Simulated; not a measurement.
# MnHO₂: zone-centre modes as displacements

MnHO₂, monoclinic, space group Cm (No. 8), with a = 5.703 Å, b = 2.906 Å, c = 4.673 Å and β = 107.1°. The arrows show how the atoms move in two of the vibrations at the zone centre; half a period later all arrows turn round. Modes computed with PBEsol+U by linear response (a plane-wave cutoff of 420 eV and 10 × 10 × 6 k-points), at the computed lattice constants.

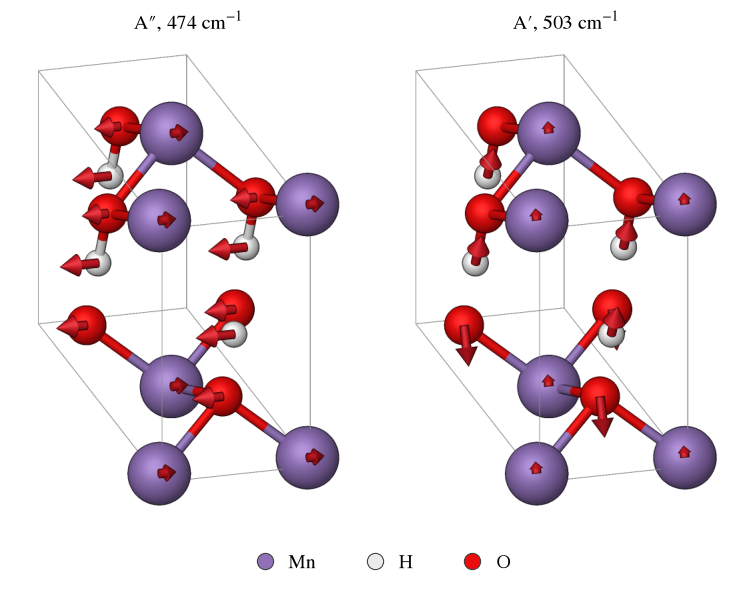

The A″ mode at 474 cm⁻¹: O has 59 % of the kinetic energy. It absorbs infrared light. The A′ mode at 503 cm⁻¹: O has 75 % of the kinetic energy. It absorbs infrared light. For polar vibrations these are the transverse frequencies; the longitudinal partner, which the crystal's own electric field lifts, lies higher.

The run says nothing on whether this crystal structure is the stable one. The run is spin-polarised and ferromagnetic; other magnetic orders weren't compared here.

Cost of the run (DFPT phonons, PBEsol+U, spin-polarised, MnHO2, 4 atoms, k-mesh 10×10×6, cutoff 420 eV): 10 min of wall time on 2 threads of Intel Xeon Platinum 8259CL at 2.50GHz (Skylake/Cascade Lake), shared host.
